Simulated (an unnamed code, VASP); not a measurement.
**CoO: VASP beside the unnamed code**

Aim: how closely do two programs agree when they are given the same cell, functional and k mesh?

Program: the unnamed code. Level of theory: plane waves, with VASP 6.6.1 beside it; single point at PBEsol. Results are calculated unless marked as measured.

### Step 1. Starting point

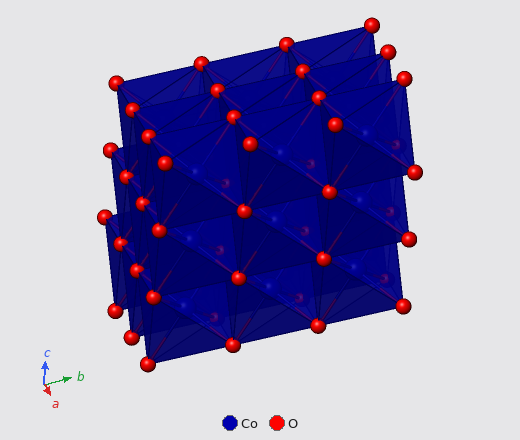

The starting structure, seen slightly off an axis (cobalt blue, oxygen red). 2×2×1 cells are drawn. Some periodic images of atoms are drawn too.

Structure file:

```cif
data_structure
_symmetry_space_group_name_H-M 'P 1'
_symmetry_Int_Tables_number 1
_cell_length_a 3.0109
_cell_length_b 3.0109
_cell_length_c 6.0217
_cell_angle_alpha 60.000
_cell_angle_beta 60.000
_cell_angle_gamma 60.000
_cell_volume 38.60
loop_
_atom_site_label
_atom_site_type_symbol
_atom_site_fract_x
_atom_site_fract_y
_atom_site_fract_z
_atom_site_occupancy
Co1 Co 0.00000 0.00000 0.00000 1
Co2 Co 0.00000 0.00000 0.50000 1
O3 O 0.50000 0.50000 0.25000 1
O4 O 0.50000 0.50000 0.75000 1
```

### Step 2. The unnamed code: single point, PBEsol

The unnamed code runs on its default PAW (the set named soft_2) files.

With cell and atoms fixed, the geometry can't cause a difference; cores, projectors, grids and the points listed under the comparison can.

File input.yaml:

```yaml
crystal:
  lattice:
    - [0.0, 2.129, 2.129]
    - [2.129, 0.0, 2.129]
    - [4.258, 4.258, 0.0]
  atoms:
    - { symbol: Co, position: [0.0, 0.0, 0.0], spin: 2.0 }
    - { symbol: Co, position: [0.0, 0.0, 0.5], spin: -2.0 }
    - { symbol: O, position: [0.5, 0.5, 0.25] }
    - { symbol: O, position: [0.5, 0.5, 0.75] }
hamiltonian:
  xc: pbesol
  pseudopotentials: { kind: paw }
magnetization:
  spin_polarized: true
kpoints:
  mp_grid: { grid: [8, 8, 8] }
scf:
  occupations: { method: gaussian, width: 0.05 }
  n_extra_bands: 9
output:
  forces: true
  stress: true
  eigenvalues: true
  write_density: true
  write_potential: true
  elf: true
  volumetric_format: npy
```

Started as:

```
dft run input.yaml --threads 2 --pin off --max-ram 4608MiB --backend cpu --events-out ev --progress --plain --runs-dir out
```

Numbers of over 12 decimals in the logs are rounded to 6 here.

The log of the run:

```text
scf.n_extra_bands = 9 over 23 filled bands (N_el = 46.0): the run solves 32 bands
Engine: dft, aarch64-unknown-linux-gnu
Pseudopotentials: kind: paw
Pseudopotential: Co, paw, valence charge 17, recommended cutoff 420 eV (normal), Co.paw
Pseudopotential: O, paw, valence charge 6, recommended cutoff 420 eV (normal), O.paw
Functional definition: PBEsol
  exchange = pbesol_x
  correlation = pbesol_c
Crystal: 4 atoms, lattice volume = 38.600 Å³
Basis set: ecut = 420 eV, 707 PW (Γ), exchange–correlation on 48×48×90 points (8 copies of the dense FFT grid, shifted against one another)
Bands: 32, of which v1, the nominal top of the filled ones, is band 23 counted from 1 (22 counted from 0)
Symmetry: 12 space group operations
Space group: R-3m (ITA 166), of the structure as read, at distance tolerance 3.4e-5 Å
Magnetic group: BNS 166.102 (UNI 1332), of the structure as read, at distance tolerance 3.4e-5 Å
k-points: 65 of 512
Non-local potential: Co, projectors of the file, l = 0: 3, l = 1: 2, l = 2: 3, l = 3: 1
Non-local potential: O, projectors of the file, l = 0: 2, l = 1: 2, l = 2: 1
PAW form: soft (Blöchl's): semilocal exchange-correlation on the pseudo side does not see the compensation charge
PAW frozen core: Co, regenerated for the run's functional, and the local potential with it (the file was generated under x = pbe(κ = 0.804, μ = 0.219515), c = pbe(β = 0.066725))
PAW frozen core: O, regenerated for the run's functional, and the local potential with it (the file was generated under x = pbe(κ = 0.804, μ = 0.219515), c = pbe(β = 0.066725))
PAW one-centre angular grid: Co, 590 points (default); XC on 64 Gauss nodes
PAW one-centre angular grid: O, 110 points (default); XC on 64 Gauss nodes
Initial density: superposition of atomic densities (chi_scale 0.1, normalization cell, long waves kept (reshape's long-wave potential 0.00 eV rms))
Starting moments: Σ|m| = 4 μB on 2 of 4 sites
Starting magnetic order: antiferromagnet; a translation exchanges its spin sublattices: spin-degenerate at every k-point
Initial wavefunctions: pseudopotential atomic-orbital guess
Functional: x = pbesol(κ = 0.804, μ = 0.123457), c = pbesol(β = 0.046)
the translation (0, 0, 0.5) carries every atom to within crystal.symmetry.tolerance of an atom of its element with the starting moment reversed, but both spin channels are solved: the dense FFT box has an odd point count along it
SCF iter   1: F=—  HF=-11303.294141 eV  |F-HF|=—  |Δ(HF+E_count)|=         —  Δρ=1.13e-1 (↑1.13e-1 ↓1.13e-1)  dr2=1.13e1  dr2_m=1.08e0  M=0.000 μB ∫|m|=4.445 μB  β_m=0.30  ethr=3.10e-3  ⟨swp⟩=5.5  Hψ=15235  notcnv=0  defer=65
Mixer restart at iter 1: flushing history
preconditioner: auto → Kerker (q_TF=auto, 2.809 Å⁻¹)  [metal: Δε(μ)=0.006 eV  Ē_g=11.634 eV  σ=0.050 eV  W_gap=0.06  n_scr=16 (ndim 8)  ℏωp=32.7 eV  f_vac=0.000  D(μ)=12.42/eV (n_scr^D=274)]
spin=Collinear: Kerker preconditioning applied to the charge; magnetization (m = ρ↑ − ρ↓) channel mixes plain (no charge-response kernel on spin).
SCF iter   2: F=—  HF=-11304.239917 eV  |F-HF|=—  |Δ(HF+E_count)|=   9.46e-1  Δρ=6.92e-2 (↑6.92e-2 ↓6.92e-2)  dr2=1.37e0  dr2_m=1.29e0  M=0.000 μB ∫|m|=4.889 μB  β_m=0.42  ethr=3.10e-3  ⟨swp⟩=3.2  Hψ=9288  notcnv=0  defer=444
SCF iter   3: F=—  HF=-11304.681313 eV  |F-HF|=—  |Δ(HF+E_count)|=   4.41e-1  Δρ=3.43e-2 (↑3.43e-2 ↓3.43e-2)  dr2=2.98e-1  dr2_m=3.23e-1  M=0.000 μB ∫|m|=4.991 μB  β_m=0.56  ethr=2.97e-3  ⟨swp⟩=2.0  Hψ=5826  notcnv=0  defer=448
SCF iter   4: F=—  HF=-11304.761039 eV  |F-HF|=—  |Δ(HF+E_count)|=   7.97e-2  Δρ=7.91e-3 (↑7.90e-3 ↓7.91e-3)  dr2=3.09e-2  dr2_m=1.47e-3  M=0.000 μB ∫|m|=5.085 μB  β_m=0.78  ethr=6.48e-4  ⟨swp⟩=3.1  Hψ=6804  notcnv=0  defer=448
SCF iter   5: F=—  HF=-11304.773559 eV  |F-HF|=—  |Δ(HF+E_count)|=   1.25e-2  Δρ=3.20e-3 (↑3.20e-3 ↓3.08e-3)  dr2=6.53e-3  dr2_m=1.59e-3  M=-0.001 μB ∫|m|=5.104 μB  β_m=0.83  ethr=6.71e-5  ⟨swp⟩=2.0  Hψ=8888  notcnv=0  defer=452
SCF iter   6: F=—  HF=-11304.772691 eV  |F-HF|=—  |Δ(HF+E_count)|=   8.68e-4  Δρ=9.10e-4 (↑6.95e-4 ↓9.10e-4)  dr2=6.36e-4  dr2_m=2.97e-5  M=0.002 μB ∫|m|=5.099 μB  β_m=0.80  ethr=1.42e-5  ⟨swp⟩=2.1  Hψ=5764  notcnv=0  defer=452
SCF iter   7: F=—  HF=-11304.772689 eV  |F-HF|=—  |Δ(HF+E_count)|=   2.58e-6  Δρ=5.82e-4 (↑4.50e-4 ↓5.82e-4)  dr2=1.67e-4  dr2_m=2.51e-5  M=-0.003 μB ∫|m|=5.094 μB  β_m=0.90  ethr=1.38e-6  ⟨swp⟩=2.0  Hψ=7147  notcnv=0  defer=452
SCF iter   8: F=—  HF=-11304.772723 eV  |F-HF|=—  |Δ(HF+E_count)|=   3.39e-5  Δρ=6.08e-4 (↑6.08e-4 ↓4.31e-4)  dr2=1.97e-4  dr2_m=2.09e-5  M=0.003 μB ∫|m|=5.094 μB  β_m=0.79  ethr=3.64e-7  ⟨swp⟩=2.5  Hψ=7069  notcnv=0  defer=452
SCF iter   9: F=—  HF=-11304.772715 eV  |F-HF|=—  |Δ(HF+E_count)|=   7.82e-6  Δρ=1.43e-4 (↑1.25e-4 ↓1.43e-4)  dr2=2.65e-6  dr2_m=4.44e-6  M=-0.000 μB ∫|m|=5.094 μB  β_m=0.89  ethr=3.64e-7  ⟨swp⟩=2.4  Hψ=6336  notcnv=0  defer=452
SCF iter  10: F=—  HF=-11304.772720 eV  |F-HF|=—  |Δ(HF+E_count)|=   4.86e-6  Δρ=9.39e-5 (↑9.39e-5 ↓7.16e-5)  dr2=5.02e-6  dr2_m=9.41e-7  M=0.001 μB ∫|m|=5.094 μB  β_m=0.95  ethr=5.76e-9  ⟨swp⟩=2.0  Hψ=7202  notcnv=0  defer=452
SCF iter  11: F=—  HF=-11304.772720 eV  |F-HF|=—  |Δ(HF+E_count)|=   1.31e-7  Δρ=1.42e-5 (↑1.42e-5 ↓1.01e-5)  dr2=1.80e-7  dr2_m=9.06e-9  M=0.000 μB ∫|m|=5.094 μB  β_m=0.97  ethr=5.76e-9  ⟨swp⟩=2.1  Hψ=5152  notcnv=0  defer=452
SCF iter  12: F=—  HF=-11304.772720 eV  |F-HF|=—  |Δ(HF+E_count)|=   1.26e-8  Δρ=2.87e-5 (↑2.84e-5 ↓2.87e-5)  dr2=6.00e-7  dr2_m=1.17e-7  M=-0.000 μB ∫|m|=5.094 μB  β_m=0.97  ethr=3.92e-10  ⟨swp⟩=2.1  Hψ=6871  notcnv=0  defer=452
SCF iter  13: F=—  HF=-11304.772720 eV  |F-HF|=—  |Δ(HF+E_count)|=   1.79e-8  Δρ=9.10e-6 (↑9.10e-6 ↓7.34e-6)  dr2=8.41e-8  dr2_m=4.21e-9  M=-0.000 μB ∫|m|=5.094 μB  β_m=0.90  ethr=3.92e-10  ⟨swp⟩=2.0  Hψ=5085  notcnv=0  defer=452
SCF iter  14: F=—  HF=-11304.772720 eV  |F-HF|=—  |Δ(HF+E_count)|=   9.79e-9  Δρ=5.72e-6 (↑5.72e-6 ↓3.77e-6)  dr2=1.25e-8  dr2_m=3.97e-9  M=0.000 μB ∫|m|=5.094 μB  β_m=0.89  ethr=1.83e-10  ⟨swp⟩=2.1  Hψ=4916  notcnv=0  defer=452
SCF iter  15: F=—  HF=-11304.772720 eV  |F-HF|=—  |Δ(HF+E_count)|=   1.83e-9  Δρ=2.42e-6 (↑1.69e-6 ↓2.42e-6)  dr2=2.58e-9  dr2_m=6.61e-10  M=0.000 μB ∫|m|=5.094 μB  β_m=0.94  ethr=2.72e-11  ⟨swp⟩=1.9  Hψ=5080  notcnv=0  defer=452
SCF iter  16: F=-11304.772720 eV  HF=-11304.772720 eV  |F-HF|=1.83e-9  |Δ(HF+E_count)|=  2.80e-10  Δρ=1.81e-6 (↑1.49e-6 ↓1.81e-6)  dr2=2.15e-9  dr2_m=4.83e-10  M=0.000 μB ∫|m|=5.094 μB  ethr=5.62e-12  ⟨swp⟩=10.7  Hψ=25155  notcnv=0
SCF 1 converged in 16 iterations: F = -11304.772720 eV  dr2 = 2.15e-9
  greatest PAW one-centre occupation: 1.004 electrons in one spin orbital (limit 2), on the Co atom at site 0 (counted from 0), in its partial waves of l = 1
SCF converged after 16 iterations
Magnetization: 0.0000 μB (23.0000 up, 23.0000 down)
Absolute magnetization: 5.0948 μB (∫|ρ↑−ρ↓|, with the PAW one-centre terms)
Spin contamination: 2.5031 ħ² per cell (⟨S²⟩ above its minimum at these occupations)
Per-site moments (μB) at R_I (Å): [(2.367085, 0.878213), (-2.367068, 0.878213), (5.653907562397561e-7, 0.878213), (5.653907563329298e-7, 0.878213)]
Free energy (F): -11304.772720 eV
Harris-Foulkes:  -11304.772720 eV  (|F-HF|=1.83e-9)
Internal energy: -11304.757143 eV  (E = F + TS)
E sigma→0 (E₀):  -11304.764931 eV
Entropy (-TS):   -0.015577 eV (-3.894 meV/atom)
Fermi energy:    13.799797 eV
--- Per-component energies (eV) ---
  E_band       = -611.688735
  E_kinetic    = 1233.423399
  E_local      = -6861.969847  (includes V_loc(G=0)·N_el)
  E_nonlocal   = 1031.148646
  E_hartree    = 2811.847789
  E_xc         = -452.312228
  E_vxc        = -584.289328  (∫ρ·V_xc dr)
  E_paw        = -3276.425044  (= ΣΔE_a)
  E_vpaw       = -1053.702414  (= ΣTr[D̂ρ^β])
  E_aug_tail   = 0.004934  (compensation charges beyond the density's cutoff)
  E_ewald      = -5790.922206
  E_core_change = 0.447414  (= ΣΔE_core)
  E_smearing   = -0.015577  (= −TS)
  E_closure    = -0.000000  (closes the sum)
  Σ components = -11304.772720   (vs F -11304.772720, Δ=0.00e0)
--- Forces (eV/Å), atoms counted from 1 ---
  atom   1  Co     0.00000000    -0.00000000     0.00000000
  atom   2  Co     0.00000000    -0.00000000     0.00000000
  atom   3  O     -0.00001425    -0.00001425     0.00001425
  atom   4  O      0.00001425     0.00001425    -0.00001425
  max |Σ_I F_I| component: 0.00e0 eV/Å
--- Stress (GPa, compression-positive) ---
      -13.510119       4.119841      -4.119841
        4.119841     -13.510119      -4.119841
       -4.119841      -4.119841     -13.510119
  P = ⅓ Tr σ = -13.5101 GPa (-135.101 kbar)
--- Band table (eV; the first three rows and the last of 130) ---
  k-point 0 ↑: bands = [... 19 lower, 11.8406, 11.8406, 13.3164, 13.3164, 13.6011, 14.8368, 15.5791, 15.5791, ... 5 higher]
  k-point 1 ↑: bands = [... 19 lower, 12.0738, 12.0738, 13.3020, 13.3020, 13.5639, 15.1329, 15.5239, 15.5239, ... 5 higher]
  k-point 2 ↑: bands = [... 19 lower, 12.4925, 12.4925, 13.2665, 13.2665, 13.4694, 15.3798, 15.3798, 15.8458, ... 5 higher]
  k-point 64 ↓: bands = [... 19 lower, 12.3167, 12.5366, 13.4800, 13.7794, 13.8320, 15.1373, 15.3626, 21.9257, ... 5 higher]
```

The job ended after 18 s (2 threads of Arm Neoverse N1, shared host; peak memory 0.44 GiB).

In the SCF lines HF is the Harris–Foulkes energy and dr2 the Hartree energy of the density residual, in eV; the loop may stop once dr2 is under the threshold and the program's other checks hold. Hψ counts applications of the Hamiltonian.

The run ends at a pressure of -13.51 GPa.

(Part 1 of 2 ends here.)

[Lines on the potential files, build, host, timing and source positions are cut from VASP's logs without a mark.]

[Logs are printed without paths, hosts, clocks, repeated set-up lines and the standing remarks that a program may print on its own settings, such as how far it seeks lower states.]

[Hosts, paths, dates, database ids (printed as entryN), source tags and the programs' standing remarks are cut or masked in the printed files.]
